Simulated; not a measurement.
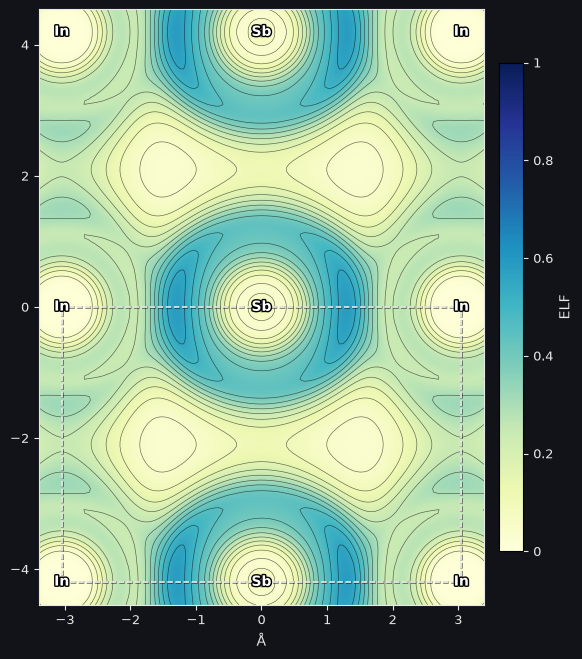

Figure 1: InSb. Electron localisation function on the (11̄0) plane of the conventional cell.

Space group Pmmm; a structure from a database of computed crystals, not necessarily the ambient phase; changed on purpose from its base cell (mode 4 frozen in at +0.000 Å, normal strain along x -0.0467); computed pressure about 3 GPa in this cell; PAW files of the earlier set (soft_1).

These are results of DFT PBEsol, scalar-relativistic, plane waves, PAW, not measurements.

In a PAW calculation such maps are meaningful between the atoms, not at the nuclei.

```cif
data_structure
_symmetry_space_group_name_H-M 'P 1'
_symmetry_Int_Tables_number 1
_cell_length_a 2.8944
_cell_length_b 3.0362
_cell_length_c 6.0964
_cell_angle_alpha 90.000
_cell_angle_beta 90.000
_cell_angle_gamma 90.000
_cell_volume 53.57
loop_
_atom_site_label
_atom_site_type_symbol
_atom_site_fract_x
_atom_site_fract_y
_atom_site_fract_z
_atom_site_occupancy
In1 In 0.00000 0.00000 0.00000 1
Sb1 Sb 0.00000 0.00000 0.50000 1
```

**Interpret the plot.**

- The plane passes through In and Sb nuclei.
- In–Sb (3.05 Å): the ELF is about 0.50 at the midpoint.

The PBEsol single point behind this (2 atoms in its input) took 15 s of wall time on one thread of Intel Xeon Platinum 8375C (Ice Lake), with a peak memory of 0.55 GiB. The command was `dft run input.yaml --threads 1 --pin off --max-ram 2048MiB --backend cpu --events-out ev --progress --plain --runs-dir out`. The host was shared, and the program was a development build.
